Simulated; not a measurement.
**V_Si in Si (Fd-3m): charge-transition levels and formation energies**

Charge states of V_Si in Si (Fd-3m), set against the band edges. Model: a cell of 54 host atoms with 1 Si taken out.

Program: an electronic-structure code. Level of theory: place-levels on PBEsol runs: charge-transition levels and formation energies with image-charge correction and potential alignment at the atomic sites. Results are calculated unless marked as measured.

The experiments to compare with:

For Si, diamond cubic (unstructured n-type silicon wafer, reference for black silicon, 300 K), “Enhanced near-infrared absorber: two-step fabricated structured black silicon and its device application” (2018, pmc:6179974) gives, by absorptance spectroscopy with Tauc analysis: band gap (indirect optical gap from Tauc plot of Kubelka-Munk function) 1.12 eV [Extrapolated Tauc tangent of Kubelka-Munk function at room temperature; phonon-assisted …].

Most raw output is cut from this account.

## (1) The starting structure

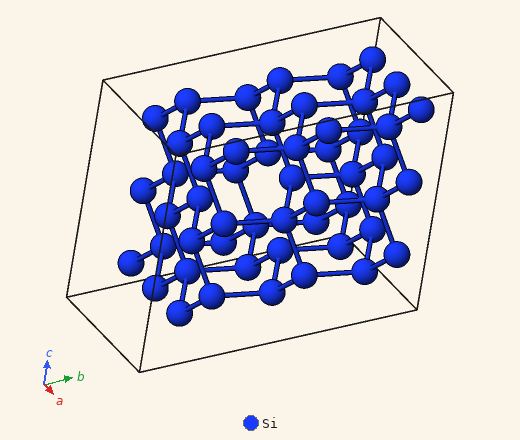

Start, viewed slightly off an axis; silicon blue.

The cell holds 53 atoms: 53 Si. Its edges and angles: a = 11.527 Å, b = 11.527 Å, c = 11.527 Å, α = 60.0°, β = 60.0°, γ = 60.0°. It derives from Si (space group Fd-3m). Nearest the centre at fractional (0.500, 0.500, 0.500): Si25 at 2.35 Å, Si21 at 2.35 Å, Si9 at 2.35 Å, Si27 at 2.35 Å, Si39 at 3.84 Å, Si45 at 3.84 Å, Si33 at 3.84 Å, Si31 at 3.84 Å.

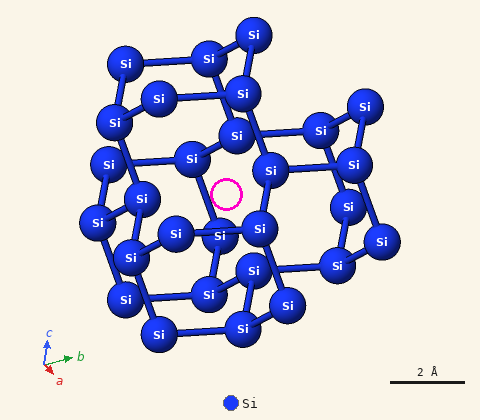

The atoms within 5 Å of the centre. A ring marks the centre wherever it is empty.

Coordinates:

```xyz
53
Lattice="0.0000 8.1506 8.1506 8.1506 0.0000 8.1506 8.1506 8.1506 0.0000" Properties=species:S:1:pos:R:3 pbc="T T T"
Si    4.0753    4.0753    4.0753
Si    2.7169    2.7169    2.7169
Si    6.7922    6.7922    4.0753
Si    5.4337    5.4337    2.7169
Si    9.5090    9.5090    4.0753
Si    8.1506    8.1506    2.7169
Si    6.7922    4.0753    6.7922
Si    5.4337    2.7169    5.4337
Si    9.5090    6.7922    6.7922
Si    8.1506    5.4337    5.4337
Si   12.2259    9.5090    6.7922
Si   10.8674    8.1506    5.4337
Si    9.5090    4.0753    9.5090
Si    8.1506    2.7169    8.1506
Si   12.2259    6.7922    9.5090
Si   10.8674    5.4337    8.1506
Si   14.9427    9.5090    9.5090
Si   13.5843    8.1506    8.1506
Si    4.0753    6.7922    6.7922
Si    2.7169    5.4337    5.4337
Si    6.7922    9.5090    6.7922
Si    5.4337    8.1506    5.4337
Si    9.5090   12.2259    6.7922
Si    8.1506   10.8674    5.4337
Si    6.7922    6.7922    9.5090
Si    5.4337    5.4337    8.1506
Si    9.5090    9.5090    9.5090
Si   12.2259   12.2259    9.5090
Si   10.8674   10.8674    8.1506
Si    9.5090    6.7922   12.2259
Si    8.1506    5.4337   10.8674
Si   12.2259    9.5090   12.2259
Si   10.8674    8.1506   10.8674
Si   14.9427   12.2259   12.2259
Si   13.5843   10.8674   10.8674
Si    4.0753    9.5090    9.5090
Si    2.7169    8.1506    8.1506
Si    6.7922   12.2259    9.5090
Si    5.4337   10.8674    8.1506
Si    9.5090   14.9427    9.5090
Si    8.1506   13.5843    8.1506
Si    6.7922    9.5090   12.2259
Si    5.4337    8.1506   10.8674
Si    9.5090   12.2259   12.2259
Si    8.1506   10.8674   10.8674
Si   12.2259   14.9427   12.2259
Si   10.8674   13.5843   10.8674
Si    9.5090    9.5090   14.9427
Si    8.1506    8.1506   13.5843
Si   12.2259   12.2259   14.9427
Si   10.8674   10.8674   13.5843
Si   14.9427   14.9427   14.9427
Si   13.5843   13.5843   13.5843
```

Screening for the image-charge correction: ε∞ = 13.29, ε0 = 13.29, computed on the host (DFPT, PBEsol).

The cell's shortest repeat is 11.5 Å.

## (2) Charge states

A transition level is the Fermi level at which two charge states cost the same, so each charge needs its own total energy, at its own relaxed structure.

Random displacements of about 0.05 Å break the site symmetry at the start, so that the relaxation can reach a distorted minimum if there is one. Forces are taken at the zone centre alone. The cell holds 2 electrons more than the neutral one, with a uniform background that keeps it neutral on the whole.

One of the inputs; charge, spin and start change from state to state.

qm2.relax_smeared/input.yaml

```yaml
crystal:
  lattice:
    - [0.0, 2.71686156, 2.71686156]
    - [2.71686156, 0.0, 2.71686156]
    - [2.71686156, 2.71686156, 0.0]
  atoms:
    - { symbol: Si, position: [0.75, 0.75, 0.75] }
    - { symbol: Si, position: [0.5, 0.5, 0.5] }
  supercell: [3, 3, 3]
  defects: [{ vacancy: 27 }]
total_charge: -2
basis:
  ecutwfc: 420
  xc_grid: 2
hamiltonian:
  xc: pbesol
kpoints:
  mp_grid: { grid: [1, 1, 1] }
scf:
  occupations: { method: fermi_dirac, width: 0.01 }
  max_iter: 60
output:
  forces: true
  charged_corrections: { epsilon: 13.29, static_epsilon: 13.29 }
relax:
  f_tol: 0.02
  max_steps: 80
  random_displacement: { amplitude: 0.05, seed: 6594 }
checkpoint:
  write: "../qm2.relax_smeared.run"
  compress: false
  write_wavefunctions: true
  write_every: 100000
```

Started as:

```bash
> dft run input.yaml --threads 4 --pin off --max-ram 6594MiB --backend cpu --events-out ev --progress --plain --runs-dir out
```

Defect states can disperse in a cell of this size, so the energy is taken again at a 2×2×2 shifted mesh, on the relaxed structure.

The run of this state that the levels use, under PBEsol:

qm2.point/input.yaml

```yaml
crystal:
  checkpoint: "../qm2.relax_smeared.run"
  host: checkpoint
total_charge: -2
basis:
  ecutwfc: 420
  xc_grid: 2
hamiltonian:
  xc: pbesol
kpoints:
  mp_grid: { grid: [2, 2, 2], shift: [0.5, 0.5, 0.5] }
scf:
  occupations: { method: fermi_dirac, width: 0.01 }
  max_iter: 60
output:
  forces: true
  eigenvalues: true
  charged_corrections:
    epsilon: 13.29
    static_epsilon: 13.29
    defect_position: [0.5, 0.5, 0.5]
  eigenstates: { localisation: true }
  populations: true
checkpoint:
  read: "../qm2.relax_smeared.run"
  write: "../qm2.point.run"
  compress: false
  write_wavefunctions: false
  write_every: 100000
```

Relaxations under PBEsol at the zone centre alone; times on 4 threads of Arm Neoverse V2, shared host:

```csv
charge,moment (μB),occupations,outcome,steps,largest displacement against the far atoms (Å),time
−2,0,fixed,not converged,-,-,15 s
−2,0,fermi-dirac,converged,14,1.25,43 s
−2,2,fixed,converged,24,1.33,3.4 min
−1,1,fixed,converged,16,1.32,2.4 min
0,0,fixed,not converged,-,-,12 s
0,0,fermi-dirac,converged,14,1.31,42 s
0,2,fixed,converged,10,0.63,80 s
+1,1,fixed,converged,8,0.76,65 s
+2,0,fixed,converged,5,0.24,15 s
+2,2,fixed,converged,10,0.75,72 s
```

Single points under PBEsol at a 2×2×2 shifted mesh; times on 4 threads of Arm Neoverse V2, shared host:

```csv
charge,moment (μB),occupations,outcome,time
−2,0,fermi-dirac,converged,44 s
−2,2,fermi-dirac,converged,2 min
−1,1,fermi-dirac,converged,1.9 min
0,0,fermi-dirac,converged,48 s
0,2,fermi-dirac,converged,2.3 min
+1,1,fermi-dirac,converged,1.8 min
+2,0,fermi-dirac,converged,44 s
+2,2,fermi-dirac,converged,1.9 min
```

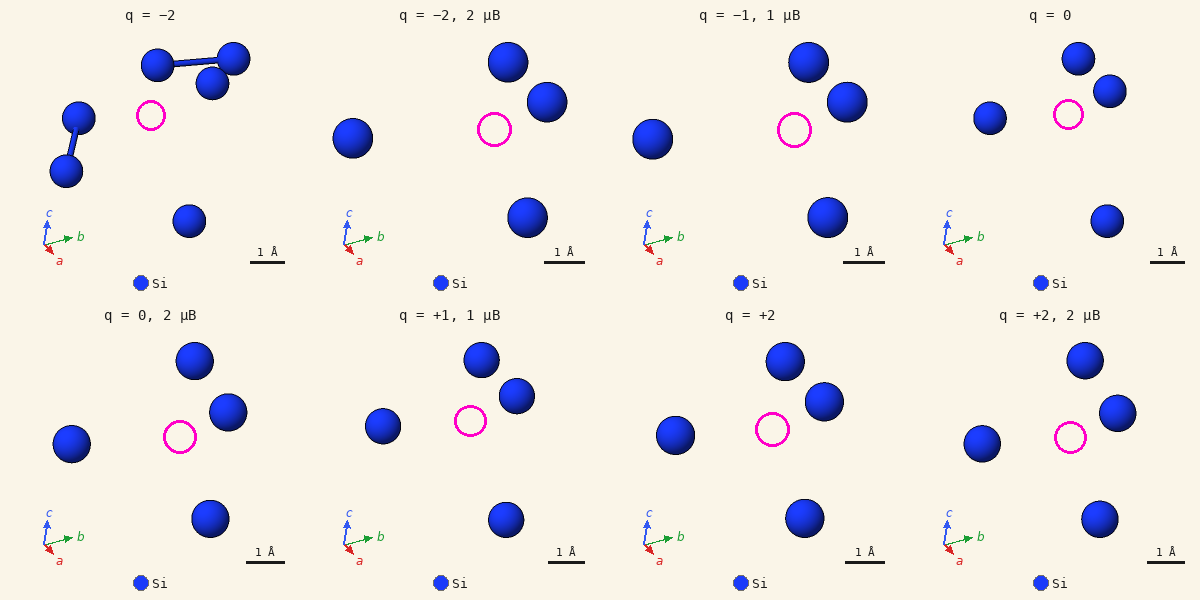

The structures near the centre after relaxation with PBEsol, by charge. A ring marks the centre wherever it is empty. Bonds to atoms that aren't drawn are left out.

Distances (Å) from the ideal centre to the nearest atoms after relaxation with PBEsol:

```csv
charge,moment (μB),1.,2.,3.,4.,5.,6.
−2,0,Si 2.22,Si 2.23,Si 3.57,Si 3.58,Si 3.75,Si 3.76
−2,2,Si 2.49,Si 2.49,Si 2.50,Si 3.65,Si 3.83,Si 3.84
−1,1,Si 2.46,Si 2.47,Si 2.48,Si 3.64,Si 3.83,Si 3.83
0,0,Si 2.44,Si 2.45,Si 2.46,Si 3.62,Si 3.83,Si 3.83
0,2,Si 2.44,Si 2.45,Si 2.97,Si 2.98,Si 3.82,Si 3.82
+1,1,Si 2.52,Si 2.52,Si 2.52,Si 3.11,Si 3.83,Si 3.83
+2,0,Si 2.59,Si 2.59,Si 2.59,Si 2.59,Si 3.85,Si 3.85
+2,2,Si 2.48,Si 2.48,Si 2.49,Si 3.09,Si 3.83,Si 3.83
```

## (3) place-levels, PBEsol

A charged cell interacts with its images and the background, and its potential has another zero than the host's. place-levels removes the first by a point-charge model, screened by the static dielectric constant since the ions have relaxed around the charge, and the second by comparing potentials at atoms far from the defect.

The host is a run of the defect-free crystal in the same cutoffs, grids and k-points, so that basis and sampling errors cancel in part in the differences. Chemical potentials are energies per atom of Si (diamond), run with the same functional and cutoff.

levels.point.yaml

```yaml
host:
  run: host.point.run
states: [qm2.point.run, qm2_M2.point.run, qm1_M1.point.run, q0.point.run, q0_M2.point.run, qp1_M1.point.run, qp2.point.run, qp2_M2.point.run]
geometry_from:
  qm2.point.run: qm2.relax_smeared.run
  qm2_M2.point.run: qm2_M2.relax.run
  qm1_M1.point.run: qm1_M1.relax.run
  q0.point.run: q0.relax_smeared.run
  q0_M2.point.run: q0_M2.relax.run
  qp1_M1.point.run: qp1_M1.relax.run
  qp2.point.run: qp2.relax.run
  qp2_M2.point.run: qp2_M2.relax.run
chemical_potentials:
  Si:
    energy: -621.491642
    dataset: "<sha256 of the dataset>"
```

Started as:

```bash
> dft place-levels levels.point.yaml -- --threads 4 --pin off --max-ram 6594MiB
```

Wall time 2 s (4 threads of Arm Neoverse V2, shared host).

Levels between the charges placed, in eV above the valence top:

```csv
,gap (eV),(+2/+1),(+1/0),(0/−1),(−1/−2)
PBEsol,0.46,0.00,0.49,0.52,0.99
```

Corrections by state:

```csv
charge,moment (μB),image terms and alignment (eV),band filling (eV),ε used,"over the lowest of its charge, as the program ranks them, band filling apart (eV)"
+2,0.0,-0.020,-0.026,13.29,0.000
+1,1.0,-0.132,-,13.29,0.000
0,0.0,0.000,-,-,0.000
−1,1.0,0.381,-0.189,13.29,0.000
−2,0.0,0.973,-0.195,13.29,0.000
+2,2.0,-0.096,-,13.29,0.585
0,2.0,0.000,-,-,0.105
−2,2.0,0.983,-,13.29,0.201
```

From the program's caveats on the states, each cut to its opening words:

- charge +2, +1 (1 μB), −1 (1 μB), −2, +2 (2 μB), −2 (2 μB): how wide its charge is, is not read beside other atoms or cores, and a band state would take no correction
- charge +2: a band-filling correction moves a carrier to the host's band edge, which changes its energy by -0.026 eV
- charge +2: its alignment with the host at atomic sites is doubtful: the mean over the far sites moves by -0.1730 eV from their farther parts to their nearer, more than [...]
- charge +1 (1 μB): its alignment with the host at atomic sites is doubtful: the mean over the far sites moves by -0.0705 eV from their farther parts to their nearer, more than [...]
- charge +1 (1 μB): its moments are held at its close (magnetization.spin_locking), by a field of 0.103 eV a Bohr magneton, and its energy and levels are of the state that this [...]
- charge 0: its displacements don't fall off away from the defect: farther atoms stand 0.013 Å off the host's places
- charge −1 (1 μB): a band-filling correction moves a carrier to the host's band edge, which changes its energy by -0.189 eV
- charge −1 (1 μB): its alignment with the host at atomic sites is doubtful: the mean over the far sites moves by +0.0587 eV from their farther parts to their nearer, more than [...]
- charge −1 (1 μB): its displacements don't fall off away from the defect: farther atoms stand 0.016 Å off the host's places
- charge −1 (1 μB): its moments are held at its close (magnetization.spin_locking), by a field of 0.044 eV a Bohr magneton, and its energy and levels are of the state that this [...]
- charge −2: a band-filling correction moves a carrier to the host's band edge, which changes its energy by -0.195 eV
- charge −2: its alignment with the host at atomic sites is doubtful: the mean over the far sites moves by +0.0891 eV from their farther parts to their nearer, more than [...]
- charge +2 (2 μB): its displacements don't fall off away from the defect: farther atoms stand 0.021 Å off the host's places
- charge +2 (2 μB): its moments are held at its close (magnetization.spin_locking), by a field of 0.395 eV a Bohr magneton, and its energy and levels are of the state that this [...]

Chemical potentials of the elements' reference phases, run alike. Formation energies (elemental references), with the Fermi level at the valence top and at the conduction bottom (gap 0.46 eV):

```csv
charge,at valence top (eV),at conduction bottom (eV),correction included (eV)
+2,4.10,5.02,-0.05
+1,4.10,4.56,-0.13
0,4.58,4.58,0.00
−1,5.10,4.64,0.19
−2,6.09,5.16,0.78
```

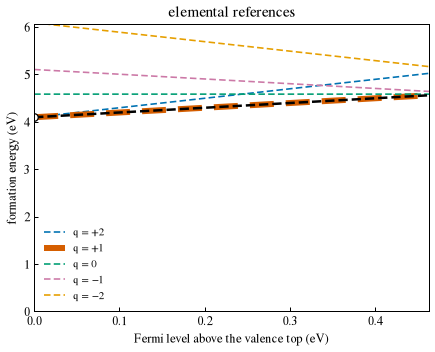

Formation energy against Fermi level; the thick line follows the lowest charge state and circles mark the transition levels.

Transition levels lie at 0.00 eV (+2/+1) above the valence top.

## (4) What a wrong or other choice does

The levels are placed again with one choice changed, to see how much they rest on it.

levels.try0.yaml is levels.point.yaml with these lines changed:

```diff
+epsilon: 17.68
+static_epsilon: 17.68
```

Started as:

```bash
> dft place-levels levels.try0.yaml -- --threads 4 --pin off --max-ram 6594MiB
```

The job ended after 0.88 s (4 threads of Arm Neoverse V2, shared host).

The change: dielectric constants a third too high.

Levels in eV above the valence top; the changed ones are not the defect's:

```csv
,gap (eV),(+2/+1),(+1/0),(0/−1),(−1/−2)
changed,0.46,0.05,0.51,0.52,0.96
as set up,0.46,0.00,0.49,0.52,0.99
```

The largest shift is 0.05 eV, band-filling terms included.

## (5) Summary of results

```yaml
gap_of_the_host: 0.46 eV (PBEsol)
level_plus_2_plus_1: 0.00 eV above the valence top (-0.03 eV above the valence top without the band-filling term)
level_plus_1_over_0: 0.49 eV above the valence top, past the conduction bottom
level_0_minus_1: 0.52 eV above the valence top, past the conduction bottom (0.71 eV above the valence top without the band-filling term)
level_minus_1_minus_2: 0.99 eV above the valence top, past the conduction bottom (0.99 eV above the valence top without the band-filling term)
lowest_of_the_charges_placed_just_above_the_valence_top_0p02_ev: +1
lowest_of_the_charges_placed_just_below_the_conduction_bottom_0p02_ev: +1
lowest_formation_energy_at_mid_gap_of_the_charges_run_elemental_references: 4.33 eV
```

**Reading.** Of the charges placed (−2, −1, 0, +1 and +2), +1 is the lowest from 0.02 eV above the valence top to 0.02 eV below the conduction bottom, a gap of 0.46 eV. (+1/0) lies 0.02 eV from a band edge, less than the doubt on such levels. States placed: +2 at 0 μB and 2 μB; +1 at 1 μB; 0 at 0 μB and 2 μB; −1 at 1 μB; −2 at 0 μB and 2 μB. Other spin states or structures, where not listed, weren't placed. The program finds carriers beyond a band edge of the host and adds a band-filling term at charge −2 (-0.19 eV), −1 (-0.19 eV) and +2 (-0.03 eV); steps to such a charge show no bound level, and a defect level inside a band would be read the same way. The program doubts the alignment of potentials for at least one state, a sign that the cell is small. Keep in mind: PBEsol makes the gap too small and tends to spread out bound carriers; force components of up to 0.80 eV/Å remain in a run at the final settings.

Comparison with the measured values:

| quantity | measured | PBEsol |
| --- | --- | --- |
| band gap (least gap of the host) (eV) | 1.12 | 0.46 (-0.66 eV) |

Measured values from pmc:6179974 (2018).

How well it matches: The band gap is off by -0.66 eV: a clear miss. Local and semilocal functionals usually give gaps below the measured ones. An optical gap can lie under the band gap by the exciton's binding. Zero-point and thermal motion shift the measured gap.

[Logs are printed without paths, hosts, clocks, repeated set-up lines and the standing remarks that a program may print on its own settings, such as how far it seeks lower states.]

[Hosts, paths, dates, database ids (printed as entryN), source tags and the programs' standing remarks are cut or masked in the printed files.]

[Where a table of states has a column of steps, it counts the stored structures, which are thinned; the runs took as many ionic steps or more.]

[A defect's name tells the site on which it was built; relaxed atoms can leave that site.]

[For some hosts the program warned that the k-mesh of the response run may be too coarse for force constants and the static dielectric constant; such warnings are not shown here.]
